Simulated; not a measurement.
# How fast a defect catches an electron: V_Cl(2) in AlCl₃

A Cl vacancy (V_Cl(2)) in AlCl₃ (C2/m), in a supercell of 64 atoms. It takes up an electron and goes from charge +1 to 0, without light: the energy goes into the lattice (LDA curves).

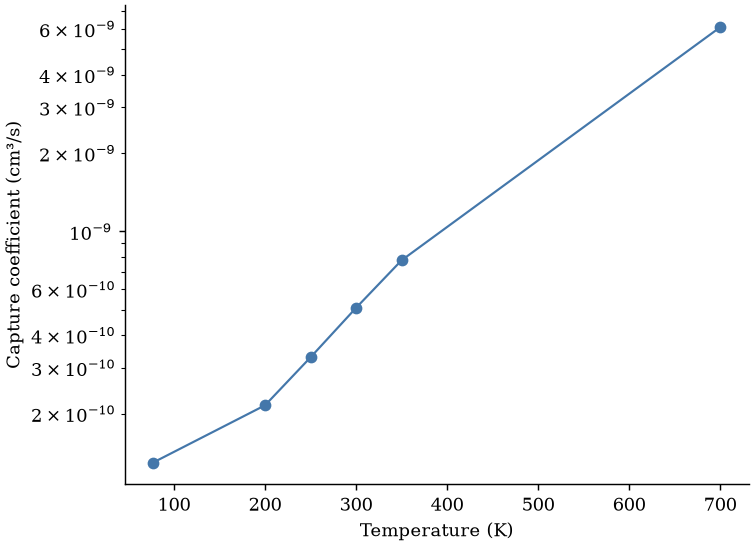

At 300 K the coefficient is 5.1 × 10⁻¹⁰ cm³/s. With 1 × 10¹⁶ such defects per cm³ a free electron would last about 2.0 × 10⁻⁷ s if nothing else caught it; capture with light isn't counted. From 77 to 700 K it changes by a factor of 47, upwards, as is usual for capture by vibrations. The rate allows for one effective coordinate of the defect and for a long-range polar vibration of the host, which can carry much of it. In LDA each capture sets 1.52 eV free, which goes into vibrations; as the gap is too small there, the true figure may well be larger. Such rates depend exponentially on the curves, so errors of a power of ten or more are common, and a semilocal functional misplaces the level. The host's structure is taken as given; whether AlCl₃ has it at room conditions isn't tested.

Values given without a source come from calculations.

Measured cost of this study's runs, whether or not they are used above, all on 4 threads of Intel Xeon Platinum 8488C (Sapphire Rapids), shared host:

| run | level | formula | atoms | charge | k-mesh | cutoff | runs | wall time |
| --- | --- | --- | --- | --- | --- | --- | --- | --- |
| cell relaxation | LDA | AlCl3 | 8 | 0 | 6×6×5 | 420 eV | 1 | 12 s |
| SCF | LDA | AlCl3; Al16Cl47 | 8 to 64 | 0 to +1 | 1×1×1 to 6×6×5 | 420 eV | 4 | 0.86 to 6 s each |
| relaxation of atoms | LDA | AlCl3; Al16Cl47 | 16 to 64 | 0 to +1 | 1×1×1 to 2×2×1 | 420 eV | 4 | 1.4 to 18 s each |
| relaxation of atoms | LDA, spin-polarised | Al16Cl47 | 63 | 0 | 1×1×1 | 420 eV | 1 | 47 s |
| SCF | LDA, spin-polarised | Al16Cl47 | 63 | 0 | 1×1×1 | 420 eV to 820 eV | 2 | 12 to 42 s each |
| SCF and fields at the nuclei | LDA, spin-polarised | Al16Cl47 | 63 | 0 | 1×1×1 | 420 eV | 1 | 17 s |
| SCF and bands | LDA | AlCl3 | 8 | 0 | 6×6×5 | 420 eV | 2 | 5.3 to 5.9 s each |
| SCF, from a saved state | LDA | Al16Cl47 | 63 | +1 | 1×1×1 | 420 eV | 9 | 2.6 to 5.7 s each |
| SCF, from a saved state | LDA, spin-polarised | Al16Cl47 | 63 | 0 | 1×1×1 | 420 eV to 820 eV | 13 | 4.8 to 37 s each |
| SCF and states at listed k-points, from a saved state | LDA | AlCl3 | 8 | 0 | 6×6×5 | 420 eV | 1 | 1.5 s |
| capture-carriers (post-processing) | LDA | Al16Cl47 | 63 | 0 | – | – | 1 | 0.88 s |

Each time is that of one step. Some steps read the files of earlier runs, which need not all be listed here.
